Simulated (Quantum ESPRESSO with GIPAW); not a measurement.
# YC₃H₃O₆: ¹³C shift tensor and powder pattern

YC₃H₃O₆ (space group R3m, No. 160). Shieldings were computed by the GIPAW method with PBEsol in Quantum ESPRESSO, after the atoms had been relaxed in the given cell. The plot shows what the C site would give in a powder that doesn't spin, from the shielding tensor alone; couplings to other nuclei are left out, and 2.6 ppm of broadening is added. No reference line is used, so all values count from the isotropic shift.

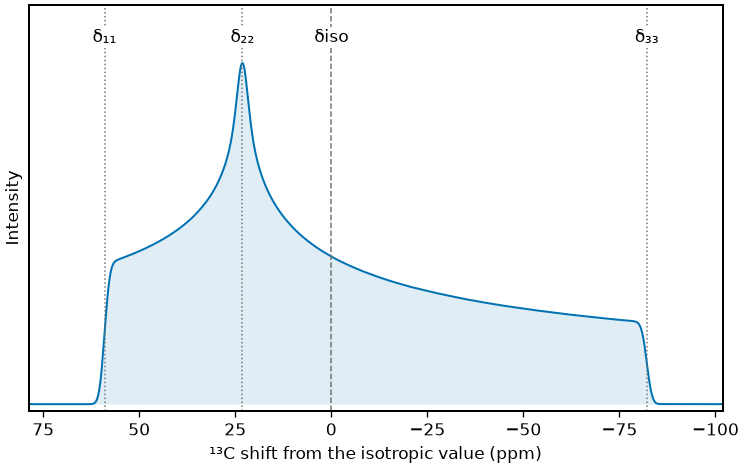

## Read from the plot

1. At which shifts do the tensor's principal values lie?
2. Where would the line stand under fast magic-angle spinning?
3. How large is the span?

## Answers

1. 59.0, 23.1 and −82.1 ppm: the two ends and the peak between them.
2. At zero, their mean.
3. 141.1 ppm.

Each C atom has two O and one H at 1.11 to 1.28 Å. The most shielded direction (δ₃₃) stands at right angles to the plane of the three H and O neighbours. The run says nothing on whether this crystal structure is the stable one.

Wall times in the study that this comes from, which may hold more runs than are used here (PBEsol, YH3C3O6, 13 atoms, k-mesh 5×5×5, cutoff 55 Ry), all on 4 MPI ranks of Arm Neoverse V1, shared host:

| program | run | wall time |
| --- | --- | --- |
| Quantum ESPRESSO's pw.x | SCF | 3.4 min |
| Quantum ESPRESSO's gipaw.x | NMR shieldings | 19 min |

Each time is that of one step. Some steps read the files of earlier runs, which need not all be listed here.

[This study's Quantum ESPRESSO runs used a patched development version (8.0dev).]
